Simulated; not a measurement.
# Electron bands of SrZrO₃

SrZrO₃ (space group P4mm, No. 99), a = 4.177 Å and c = 4.275 Å. The plot shows bands calculated with the LDA functional (a plane-wave cutoff of 420 eV and 6 × 6 × 6 k-points). Dots are the computed points. Zero is the top of the valence band.

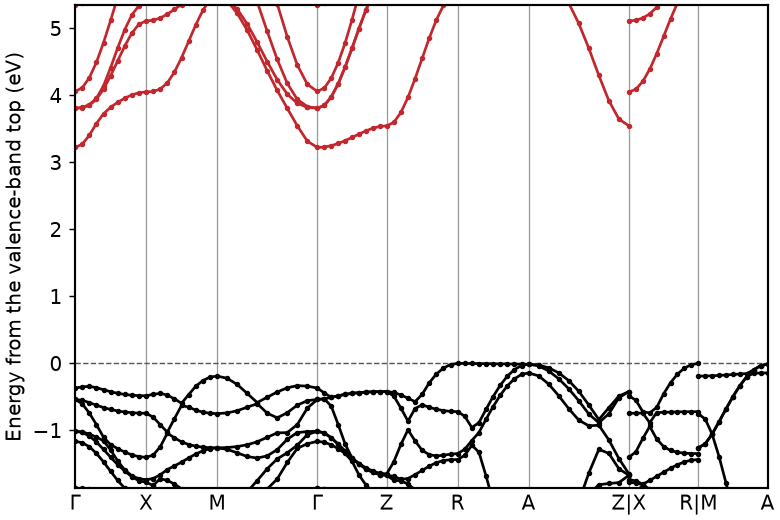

On the lines shown, the highest filled state is at R, the lowest empty one at Γ. The gap between them is 3.22 eV and indirect; the smallest vertical gap is 3.59 eV, at Γ. LDA as a rule gives too small a gap, so the measured one is probably larger. The run says nothing on whether this crystal structure is the stable one.

```
point  highest filled (eV)  lowest empty (eV)  difference (eV)
    Γ                −0.37               3.22             3.59
    X                −0.48               4.05             4.53
    M                −0.19               5.49             5.68
    Z                −0.42               3.55             3.97
    R                 0.00               5.53             5.53
    A                −0.01               6.11             6.12
```

Some of these levels lie outside the frame of the plot.

Measured cost: 9.6 s on 1 × NVIDIA H100 80GB HBM3 (shared by up to 6 runs) with 3 threads of AMD EPYC 7R13 (Zen 3), shared host (SCF and bands, LDA, SrZrO3, 5 atoms, k-mesh 6×6×6, cutoff 420 eV).
